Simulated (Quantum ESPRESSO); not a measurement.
# Electron bands of PbSe

Clausthalite (PbSe) (space group Fm3̄m, No. 225), a = 6.121 Å. These bands were taken from a PBE calculation by Quantum ESPRESSO (a plane-wave cutoff of 1415 eV). Dots are the computed points. Zero is the top of the valence band.

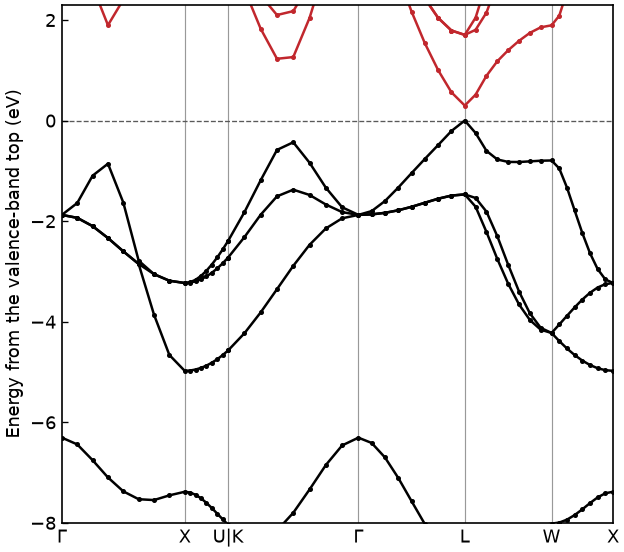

## Read from the plot

1. Where on the path does the valence band peak?
2. Where does the lowest empty state lie?
3. Is the gap on this path direct, and how large is it?

## Answers

1. At L.
2. At L.
3. Direct, 0.30 eV.

No spin–orbit coupling is included, which for Pb changes the bands noticeably.

Measured cost of this study's runs, whether or not they are used above (Quantum ESPRESSO's pw.x, PBE, PbSe, 2 atoms, cutoff 104 Ry), all on 8 MPI ranks of Arm Neoverse V1, shared host:

| run | k-mesh | wall time |
| --- | --- | --- |
| SCF | 6×6×6 | 11 s |
| bands at fixed density | – | 7.3 s |

Each time is that of one step. Some steps read the files of earlier runs, which need not all be listed here.

[This study's Quantum ESPRESSO runs used version 7.5.]
